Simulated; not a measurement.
**TiSe2: convergence and level of theory in optics**

Aim: to see which settings the spectrum of TiSe2 depends on, and what each costs. The cell comes from an older database entry, whose edges can differ from later determinations, mostly by under a per cent.

Calculated with an electronic-structure code; DFT, PBE, plane-wave PAW, default files, scalar-relativistic, independent-particle optical response without local fields.

## 1. The starting structure

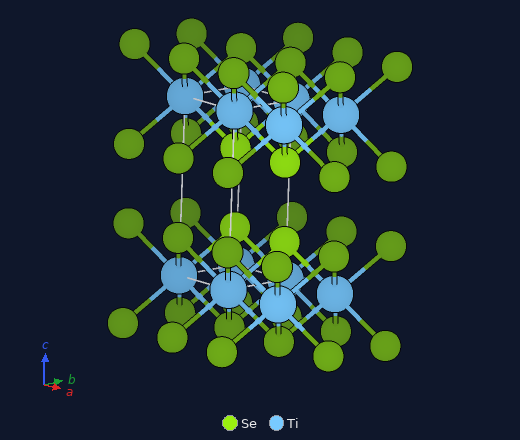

The starting structure, seen slightly off an axis (selenium green, titanium blue). 2×1×1 cells are drawn. Some periodic images of atoms are drawn too.

As a file:

```cif
data_structure
_symmetry_space_group_name_H-M 'P-3m1'
_symmetry_Int_Tables_number 164
_cell_length_a 3.5360
_cell_length_b 3.5360
_cell_length_c 6.0040
_cell_angle_alpha 90.000
_cell_angle_beta 90.000
_cell_angle_gamma 120.000
_cell_volume 65.01
loop_
_atom_site_label
_atom_site_type_symbol
_atom_site_symmetry_multiplicity
_atom_site_Wyckoff_symbol
_atom_site_fract_x
_atom_site_fract_y
_atom_site_fract_z
_atom_site_occupancy
Se1 Se 2 d 0.66667 0.33333 0.74480 1
Ti1 Ti 1 a 0.00000 0.00000 0.00000 1
```

## 2. Spectrum

The spectrum is a sum over vertical transitions between filled and empty bands at the fixed density, so many empty bands are needed.

input.yaml reads:

```yaml
crystal:
  lattice:
    - [3.536, 0.0, 0.0]
    - [-1.768, 3.0622658278, 0.0]
    - [0.0, 0.0, 6.004]
  atoms:
    - { symbol: Se, position: [0.6666666667, 0.3333333333, 0.7448] }
    - { symbol: Se, position: [0.3333333333, 0.6666666667, 0.2552] }
    - { symbol: Ti, position: [0.0, 0.0, 0.0] }
kpoints:
  mp_grid: { grid: [10, 10, 5] }
scf:
  occupations: { method: fermi_dirac, width: 0.05 }
hamiltonian:
  xc: pbe
  pseudopotentials: { kind: paw }
output:
  optics:
    e_range: [0, 20]
    de: 0.05
    sigma: 0.1
    drude_damping: 0.05
    nscf_kmesh: { grid: [12, 12, 6] }
    bands: { spectra_wanted_up_to: 20 }
```

Run with:

```console
$ dft run input.yaml --threads 4 --pin off --max-ram 8192MiB --backend cpu --events-out ev --progress --plain --runs-dir out
```

Numbers of over 12 decimals in the logs are rounded to 6 here.

What it wrote:

```text
[...]
Crystal: 3 atoms, lattice volume = 65.012 Å³
Basis set: ecut = 420 eV, 1287 PW (Γ)
Bands: 27, of which v1, the nominal top of the filled ones, is band 22 counted from 1 (21 counted from 0)
[...]
Space group: P-3m1 (ITA 164), of the structure as read, at distance tolerance 4.0e-5 Å
k-points: 58 of 500
[...]
SCF 1 converged in 9 iterations: F = -13441.176670 eV  dr2 = 4.47e-13
[...]
SCF converged after 9 iterations
Free energy (F): -13441.176670 eV
[...]
Fermi energy:    9.654249 eV
[...]
(head of the table of spectra)
# intraband_term = drude
# n_periodic_directions = 3
# eps1_interband_at_0(xx yy zz xy xz yz) = 83.278911 83.278911 44.822024 0.000000 0.000000 0.000000
# eps1_interband_at_0_completed(xx yy zz) = 83.312368 83.312368 44.855428
# k_sum = mesh_cells
# eps2_relative_error = 0.0005
# drude_weight_relative_error = 0.0056
# eps1_interband_at_0_relative_error = 0.0053
# f_sum_interband_n_eff(xx yy zz) = 20.389665 20.389665 20.575267
# f_sum_interband_n_eff_momentum_only(xx yy zz) = 17.497839 17.497839 17.675430
# fermi_ev = 9.664071
# fermi_mp_grid = 12 12 6
# fermi_mp_shift = 0 0 0
# occupation_method = fermi_dirac
# smearing_width_ev = 5e-2
# drude_damping_ev = 5e-2
# drude_plasma_energy_squared_ev2(xx yy zz xy xz yz) = 7.160551 7.160551 2.990677 0.000000 0.000000 0.000000
# drude_plasma_energy_ev(xx yy zz) = 2.675921 2.675921 1.729357
# f_sum_intraband_n_eff(xx yy zz) = 0.337620 0.337620 0.141010
# f_sum_n_eff(xx yy zz) = 20.727284 20.727284 20.716277 of n_electrons = 44.000000
```

Run time: 2.1 min. Hardware: 4 threads of Intel Xeon 6975P-C (Granite Rapids), shared host; peak memory 1.6 GiB.

Read-outs, printed or worked out from the files:

```
main peak of the optical conductivity above 1 eV, first axis : 9.240 eV
Drude plasma energy, first axis                              : 2.676 eV
bands summed                                                 : 60
spectra valid up to                                          : 30.22 eV
program's estimate of the k-sum error in Im epsilon          : 0.05 %
electrons in the f-sum                                       : 20.73
```

The Im ε has structure finer than the step of the table below, so its rows give means over 1 eV, whole bins alone (the curve runs from 0.3 to 20 eV). Peaks (eV: height): E ∥ x or y 1.2: 35.3, 3.3: 12.3, 9.2: 5.69; E ∥ z 1.3: 9.30, 3.7: 14.6, 8.4: 7.33.

The Im ε by photon energy; means over each step:

```
photon energy (eV)  E ∥ x or y  E ∥ z
                 1        26.8   8.83
                 2        11.5   6.41
                 3        10.2   8.64
                 4        11.0   12.9
                 5        6.81   7.96
                 6        3.72   5.10
                 7        1.87   3.59
                 8        3.92   5.80
                 9        5.48   5.44
                10        4.14   3.69
                11        3.45   3.71
                12        2.48   2.55
                13        1.92   2.08
                14        1.62   1.28
                15        1.02  0.835
                16       0.663  0.599
                17       0.460  0.488
                18       0.364  0.433
                19       0.274  0.306
```

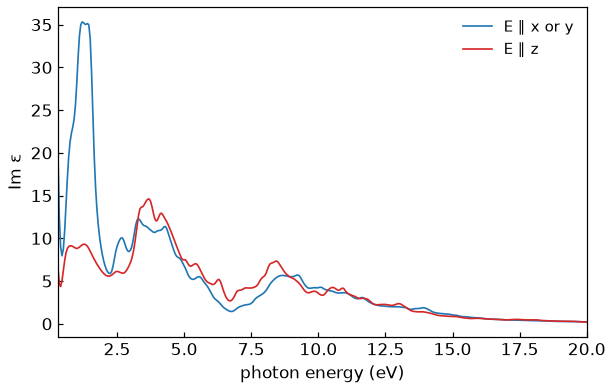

Im ε against photon energy.

## 3. Functional LDA

The cell stays as it is, so only the potential changes with the functional.

This step: DFT, LDA, plane-wave PAW, default files, scalar-relativistic, independent-particle optical response without local fields.

input.yaml, as its differences from that of step 2:

```diff
@@ -14,3 +14,3 @@
 hamiltonian:
-  xc: pbe
+  xc: lda
   pseudopotentials: { kind: paw }
```

What it wrote:

```text
[...]
Crystal: 3 atoms, lattice volume = 65.012 Å³
Basis set: ecut = 420 eV, 1287 PW (Γ)
Bands: 27, of which v1, the nominal top of the filled ones, is band 22 counted from 1 (21 counted from 0)
[...]
k-points: 58 of 500
[...]
SCF 1 converged in 9 iterations: F = -13220.237913 eV  dr2 = 3.16e-12
[...]
SCF converged after 9 iterations
Free energy (F): -13220.237913 eV
[...]
Fermi energy:    9.311323 eV
[...]
(head of the table of spectra)
# intraband_term = drude
# n_periodic_directions = 3
[...]
# eps1_interband_at_0_completed(xx yy zz) = 86.555905 86.555905 51.075980
# k_sum = mesh_cells
# eps2_relative_error = 0.0005
# drude_weight_relative_error = 0.0101
# eps1_interband_at_0_relative_error = 0.0052
# f_sum_interband_n_eff(xx yy zz) = 20.316499 20.316499 20.504923
# f_sum_interband_n_eff_momentum_only(xx yy zz) = 17.472272 17.472272 17.649825
# fermi_ev = 9.327080
# fermi_mp_grid = 12 12 6
# fermi_mp_shift = 0 0 0
# occupation_method = fermi_dirac
# smearing_width_ev = 5e-2
# drude_damping_ev = 5e-2
[...]
# drude_plasma_energy_ev(xx yy zz) = 2.820622 2.820622 1.927599
# f_sum_intraband_n_eff(xx yy zz) = 0.375121 0.375121 0.175192
# f_sum_n_eff(xx yy zz) = 20.691620 20.691620 20.680115 of n_electrons = 44.000000
```

Run time: 2.1 min. Hardware: 4 threads; peak memory 1.6 GiB; 8.5 min of CPU time.

Numbers from this step:

| Property | Result |
| --- | --- |
| main peak of the optical conductivity above 1 eV, first axis | 9.151 eV |
| Drude plasma energy, first axis | 2.821 eV |
| spectra valid up to | 30.13 eV |
| electrons in the f-sum | 20.69 |

The Im ε, E ∥ x or y has structure finer than the step of the table below, so its rows give means over 1 eV, whole bins alone (the curve runs from 0.3 to 20 eV). Peaks (eV: height): base run 1.2: 35.3, 3.3: 12.3, 9.2: 5.69; functional LDA 1.4: 37.0, 3.3: 11.8.

The runs together, line E ∥ x or y. Im ε, E ∥ x or y against photon energy; means over each step:

| photon energy (eV) | base run | functional LDA |
| --- | --- | --- |
| 1 | 26.8 | 29.1 |
| 2 | 11.5 | 10.9 |
| 3 | 10.2 | 10.3 |
| 4 | 11.0 | 10.9 |
| 5 | 6.81 | 6.79 |
| 6 | 3.72 | 3.76 |
| 7 | 1.87 | 2.03 |
| 8 | 3.92 | 4.26 |
| 9 | 5.48 | 5.30 |
| 10 | 4.14 | 3.96 |
| 11 | 3.45 | 3.35 |
| 12 | 2.48 | 2.38 |
| 13 | 1.92 | 1.89 |
| 14 | 1.62 | 1.59 |
| 15 | 1.02 | 0.995 |
| 16 | 0.663 | 0.649 |
| 17 | 0.460 | 0.450 |
| 18 | 0.364 | 0.353 |
| 19 | 0.274 | 0.271 |

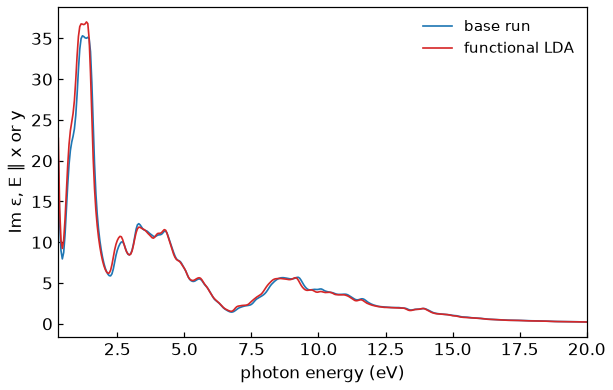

Im ε, E ∥ x or y against photon energy.

The conductivity's main peak above 1 eV goes from 9.24 to 9.15 eV and the Drude plasma energy along the first axis goes from 2.68 to 2.82 eV, at about the same cost.

## 4. Spin-orbit coupling

Does spin-orbit coupling matter here? It needs spinor wave functions, so it costs several times more.

This step: DFT, PBE, plane-wave PAW, default files, with spin-orbit coupling, independent-particle optical response without local fields.

input.yaml, as its differences from that of step 3:

```diff
@@ -14,4 +14,7 @@
 hamiltonian:
-  xc: lda
-  pseudopotentials: { kind: paw }
+  xc: pbe
+  pseudopotentials: { kind: paw_fr }
+magnetization:
+  noncollinear: true
+  spin_orbit: true
 output:
```

What it wrote:

```text
Engine: dft, x86_64-unknown-linux-gnu
Pseudopotentials: kind: paw_fr
Pseudopotential: Se, paw_fr, valence charge 16, recommended cutoff 420 eV (normal), Se.paw#standard-fr
Pseudopotential: Ti, paw_fr, valence charge 12, recommended cutoff 420 eV (normal), Ti.paw#standard-fr
Functional definition: PBE
  parameter kappa = 0.804
  parameter beta = 0.066725
  exchange = pbe_x(kappa = kappa, mu = beta*pi^2/3)
  correlation = pbe_c(beta = beta)
non-collinear run that drives no moment, with spin-orbit: no starting moment large enough to seed its density (crystal.atoms[].spin), no starting occupations that ask for one, no magnetisation constraint and no magnetic field, so the semilocal B_xc is pinned to zero
Crystal: 3 atoms, lattice volume = 65.012 Å³
Basis set: ecut = 420 eV, 1287 PW (Γ)
Bands: 54, of which v1, the nominal top of the filled ones, is band 44 counted from 1 (43 counted from 0)
Symmetry: 12 space group operations + 12 with time reversal
Magnetic group: BNS 164.86 (UNI 1316), of the structure as read, at distance tolerance 4.0e-5 Å
k-points: 58 of 500
Projection manifold: j_resolved (fully-relativistic pseudo-atomic orbitals)
Non-local potential: Se, projectors of the file, l = 0: 2, l = 1: 4, l = 2: 6, l = 3: 2
Non-local potential: Ti, projectors of the file, l = 0: 3, l = 1: 4, l = 2: 6, l = 3: 2
PAW form: soft (Blöchl's): semilocal exchange-correlation on the pseudo side does not see the compensation charge
PAW one-centre angular grid: Se, 590 points (default); XC on 96 Gauss nodes
PAW one-centre angular grid: Ti, 590 points (default); XC on 96 Gauss nodes
Initial density: superposition of atomic densities (chi_scale 0.1, normalization cell, long waves kept (reshape's long-wave potential 0.08 eV rms))
Initial wavefunctions: pseudopotential atomic-orbital guess
Functional: x = pbe(κ = 0.804, μ = 0.219515), c = pbe(β = 0.066725)
SCF iter   1: F=—  HF=-13446.618698 eV  |F-HF|=—  |Δ(HF+E_count)|=         —  Δρ=2.15e-1  dr2=7.25e1  dr2_m=0.00e0 (ungated)  ethr=3.10e-3  |M|=0.00e0 ∫|m|=0.00e0 μB  |m|>n=0.0e0 m-floor=0.0e0 τ_xc=0.0e0  β_m=0.30  ⟨swp⟩=7.7  Hψ=7278  notcnv=0
preconditioner: auto → Kerker (q_TF=auto, 2.556 Å⁻¹)  [metal: Δε(μ)=0.039 eV  Ē_g=6.186 eV  σ=0.050 eV  W_gap=0.19  n_scr=22 (ndim 8)  ℏωp=18.4 eV  f_vac=0.013  D(μ)=5.71/eV (n_scr^D=66)]
spin=Noncollinear: Kerker preconditioning applied to the charge; magnetization (m_x, m_y, m_z) channels mix plain (no charge-response kernel on spin).
SCF iter   2: F=—  HF=-13442.817714 eV  |F-HF|=—  |Δ(HF+E_count)|=    3.80e0  Δρ=7.48e-2  dr2=4.09e0  dr2_m=0.00e0 (ungated)  ethr=3.10e-3  |M|=0.00e0 ∫|m|=0.00e0 μB  |m|>n=0.0e0 m-floor=0.0e0 τ_xc=0.0e0  β_m=0.27  ⟨swp⟩=3.1  Hψ=3588  notcnv=0  defer=82
preconditioner: auto → Resta (q_TF=auto, 2.556 Å⁻¹)  ε∞=6.5  [insulator: Δε(μ)=0.158 eV  Ē_g=7.886 eV  σ=0.050 eV  W_gap=0.54  n_scr=22 (ndim 8)  ℏωp=18.4 eV  f_vac=0.006  D(μ)=0.37/eV (n_scr^D=0)  ε∞_Penn≈6.5]
spin=Noncollinear: Resta preconditioning applied to the charge; magnetization (m_x, m_y, m_z) channels mix plain (no charge-response kernel on spin).
SCF iter   3: F=—  HF=-13442.119898 eV  |F-HF|=—  |Δ(HF+E_count)|=   6.98e-1  Δρ=4.41e-2  dr2=1.84e0  dr2_m=0.00e0 (ungated)  ethr=3.10e-3  |M|=0.00e0 ∫|m|=0.00e0 μB  |m|>n=0.0e0 m-floor=0.0e0 τ_xc=0.0e0  β_m=0.64  ⟨swp⟩=2.6  Hψ=2662  notcnv=0  defer=106
SCF iter   4: F=—  HF=-13441.711209 eV  |F-HF|=—  |Δ(HF+E_count)|=   4.09e-1  Δρ=3.29e-2  dr2=1.29e0  dr2_m=0.00e0 (ungated)  ethr=3.10e-3  |M|=0.00e0 ∫|m|=0.00e0 μB  |m|>n=0.0e0 m-floor=0.0e0 τ_xc=0.0e0  β_m=0.69  ⟨swp⟩=3.0  Hψ=3232  notcnv=0  defer=106
SCF iter   5: F=—  HF=-13441.582848 eV  |F-HF|=—  |Δ(HF+E_count)|=   1.28e-1  Δρ=6.10e-3  dr2=4.66e-2  dr2_m=0.00e0 (ungated)  ethr=2.93e-3  |M|=0.00e0 ∫|m|=0.00e0 μB  |m|>n=0.0e0 m-floor=0.0e0 τ_xc=0.0e0  β_m=0.72  ⟨swp⟩=2.1  Hψ=2015  notcnv=0  defer=114
SCF iter   6: F=—  HF=-13441.579286 eV  |F-HF|=—  |Δ(HF+E_count)|=   3.56e-3  Δρ=1.82e-3  dr2=2.93e-3  dr2_m=0.00e0 (ungated)  ethr=1.06e-4  |M|=0.00e0 ∫|m|=0.00e0 μB  |m|>n=0.0e0 m-floor=0.0e0 τ_xc=0.0e0  β_m=0.86  ⟨swp⟩=2.7  Hψ=2255  notcnv=0  defer=90
SCF iter   7: F=—  HF=-13441.580075 eV  |F-HF|=—  |Δ(HF+E_count)|=   7.89e-4  Δρ=7.50e-4  dr2=7.82e-4  dr2_m=0.00e0 (ungated)  ethr=6.66e-6  |M|=0.00e0 ∫|m|=0.00e0 μB  |m|>n=0.0e0 m-floor=0.0e0 τ_xc=0.0e0  β_m=0.93  ⟨swp⟩=2.0  Hψ=2230  notcnv=0  defer=90
SCF iter   8: F=—  HF=-13441.580116 eV  |F-HF|=—  |Δ(HF+E_count)|=   4.14e-5  Δρ=1.27e-4  dr2=2.25e-5  dr2_m=0.00e0 (ungated)  ethr=1.78e-6  |M|=0.00e0 ∫|m|=0.00e0 μB  |m|>n=0.0e0 m-floor=0.0e0 τ_xc=0.0e0  β_m=0.96  ⟨swp⟩=2.0  Hψ=1762  notcnv=0  defer=90
SCF iter   9: F=—  HF=-13441.580137 eV  |F-HF|=—  |Δ(HF+E_count)|=   2.08e-5  Δρ=5.17e-5  dr2=3.37e-6  dr2_m=0.00e0 (ungated)  ethr=5.10e-8  |M|=0.00e0 ∫|m|=0.00e0 μB  |m|>n=0.0e0 m-floor=0.0e0 τ_xc=0.0e0  β_m=0.98  ⟨swp⟩=2.0  Hψ=1938  notcnv=0  defer=90
SCF iter  10: F=—  HF=-13441.580138 eV  |F-HF|=—  |Δ(HF+E_count)|=   9.68e-7  Δρ=9.19e-6  dr2=9.39e-8  dr2_m=0.00e0 (ungated)  ethr=7.65e-9  |M|=0.00e0 ∫|m|=0.00e0 μB  |m|>n=0.0e0 m-floor=0.0e0 τ_xc=0.0e0  β_m=0.99  ⟨swp⟩=2.0  Hψ=1967  notcnv=0  defer=90
SCF iter  11: F=—  HF=-13441.580138 eV  |F-HF|=—  |Δ(HF+E_count)|=   1.25e-7  Δρ=3.81e-6  dr2=1.69e-8  dr2_m=0.00e0 (ungated)  ethr=2.13e-10  |M|=0.00e0 ∫|m|=0.00e0 μB  |m|>n=0.0e0 m-floor=0.0e0 τ_xc=0.0e0  β_m=1.00  ⟨swp⟩=2.0  Hψ=1933  notcnv=0  defer=90
SCF iter  12: F=—  HF=-13441.580138 eV  |F-HF|=—  |Δ(HF+E_count)|=   1.61e-9  Δρ=5.22e-7  dr2=2.10e-10  dr2_m=0.00e0 (ungated)  ethr=3.84e-11  |M|=0.00e0 ∫|m|=0.00e0 μB  |m|>n=0.0e0 m-floor=0.0e0 τ_xc=0.0e0  β_m=1.00  ⟨swp⟩=2.0  Hψ=1800  notcnv=0  defer=90
SCF iter  13: F=—  HF=-13441.580138 eV  |F-HF|=—  |Δ(HF+E_count)|=  1.75e-10  Δρ=1.28e-7  dr2=1.17e-11  dr2_m=0.00e0 (ungated)  ethr=1.00e-12  |M|=0.00e0 ∫|m|=0.00e0 μB  |m|>n=0.0e0 m-floor=0.0e0 τ_xc=0.0e0  β_m=0.96  ⟨swp⟩=2.6  Hψ=2566  notcnv=0  defer=90
SCF iter  14: F=-13441.580138 eV  HF=-13441.580138 eV  |F-HF|=3.64e-12  |Δ(HF+E_count)|=  3.64e-12  Δρ=3.15e-8  dr2=7.37e-13  dr2_m=0.00e0 (ungated)  ethr=1.00e-12  |M|=0.00e0 ∫|m|=0.00e0 μB  |m|>n=0.0e0 m-floor=0.0e0 τ_xc=0.0e0  ⟨swp⟩=7.3  Hψ=4471  notcnv=0
SCF 1 converged in 14 iterations: F = -13441.580138 eV  dr2 = 7.37e-13
[...]
NSCF: frozen V_eff on 100 k-points
```

Run time: 14 min. Hardware: 4 threads; peak memory 4.3 GiB.

The run was cut off at the time limit after its SCF cycle had converged; no result of it is taken.

## 5. Outcome

```yaml
main_peak_of_the_optical_conductivity_above_1_ev_first_axis: 9.24 eV
drude_plasma_energy_first_axis: 2.68 eV
```

**Reading.** The Drude plasma energy along the first axis moves in “functional LDA” (+5 %). Along x the bare Drude plasma energy is 2.7 eV; Re ε first rises through zero at 0.47 eV, far lower, because interband transitions screen the carriers. Im ε is 8.2 there, so the loss peak at that energy is weak. In the base run ε includes the program's bounded estimate of what the bands above those summed add. The carriers' damping of 0.05 eV is typed, not computed; at 0.8 eV the carriers give 3 % of Im ε along the first axis; the rest comes from the sum over bands, which at low energy also holds close bands and the noise of the mesh. The run has no spin polarisation; magnetic order or correlation, untested here, could change the spectrum. The Fermi-Dirac width of 0.05 eV acts as an electron temperature of 580 K in the carriers' term. Besides steps told in other documents, this task had 1 step that ran out of time; those not told in a step above aren't shown.

[Logs are printed without paths, hosts, clocks, repeated set-up lines and the standing remarks that a program may print on its own settings, such as how far it seeks lower states.]

[Hosts, paths, dates, database ids (printed as entryN), source tags and the programs' standing remarks are cut or masked in the printed files.]
